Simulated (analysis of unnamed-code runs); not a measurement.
# Potential alignment for V_Br in LiBr, charge −1

A Br vacancy in LiBr (Fm3̄m), in a supercell of 54 atoms by PBEsol. The plot shows how the electrostatic potential at each atom differs from that in the perfect host once the defect carries the charge −1, beside the potential of a point charge in the host's dielectric, repeated with the cell.

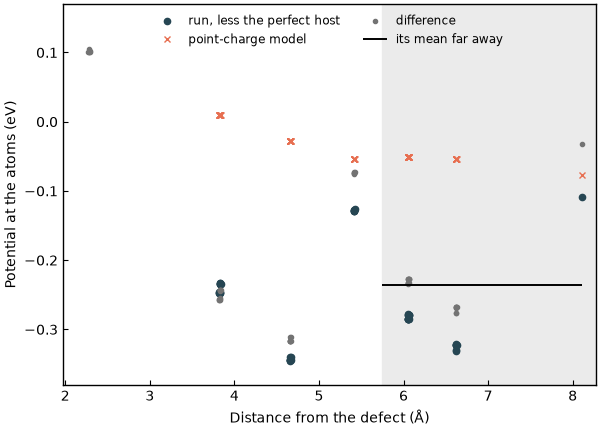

Near the defect the model needn't fit, since the charge is spread out and the atoms there have moved; far away the two should differ by a constant alone. The shaded range begins at 5.7 Å, the radius of the largest sphere that fits into the cell around the defect. Over the 21 atoms there the difference averages −0.236 eV, with a spread of 0.050 eV. The correction to the formation energy is the model's energy plus the charge times that shift: 0.161 + (−1) × (−0.236) = 0.397 eV. The marks of six atoms near the defect lie partly outside the plot.

Values given without a source come from calculations.

Measured cost of this study's runs, whether or not they are used above (Li27Br26, 53 atoms, cutoff 420 eV), all on 4 threads of Arm Neoverse N1, shared host:

| run | level | charge | k-mesh | wall time |
| --- | --- | --- | --- | --- |
| relaxation of atoms | PBEsol | -1 | 1×1×1 | 69 s |
| relaxation of atoms | PBEsol, spin-polarised | 0 | 1×1×1 | 96 s |
| SCF | PBEsol | -1 | 2×2×2 | 95 s |
| relaxation of atoms | PBEsol | +1 | 1×1×1 | 67 s |
| SCF | PBEsol, spin-polarised | 0 | 2×2×2 | 3.7 min |
| SCF | PBEsol | +1 | 2×2×2 | 93 s |
